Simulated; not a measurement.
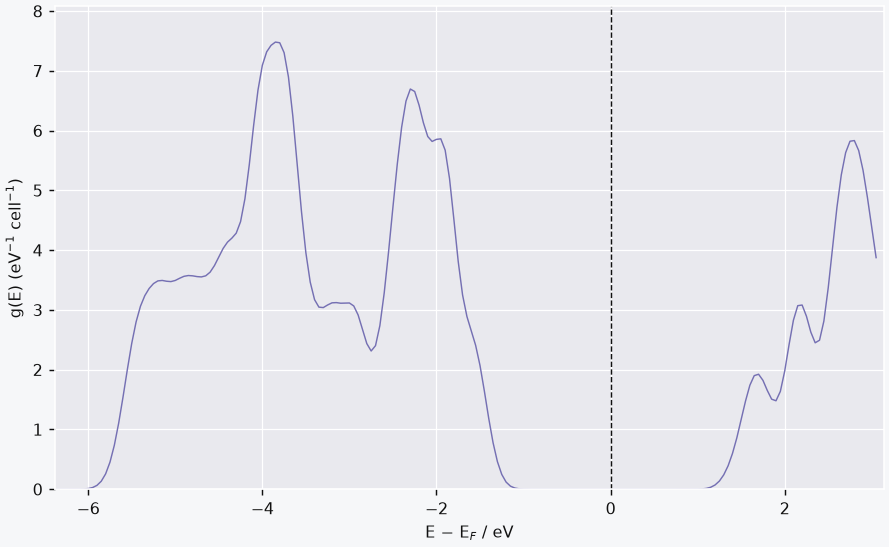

Density of states. Energies are counted from the Fermi level. The curve is built from the levels of the k mesh with Gaussians 0.3 eV wide, which also blur the band edges.

Structure: BaTiO$_{3}$, space group R3m, 5 atoms in the cell.

Computed with an electronic-structure code: DFT, r2SCAN+rVV10, plane waves, PAW, no spin polarisation, 8×8×8 k mesh.

Metal or insulator, going by the density of states?

There is a gap; over the k points computed it is 2.74 eV (indirect; the smallest direct gap is 3.09 eV).

Cost: the r2SCAN+rVV10 single point behind this (5 atoms in its input) needed 19 s on 2 threads of Arm Neoverse V2, with a peak memory of 0.58 GiB. The host was shared, so the time is rough. The program was a development build.
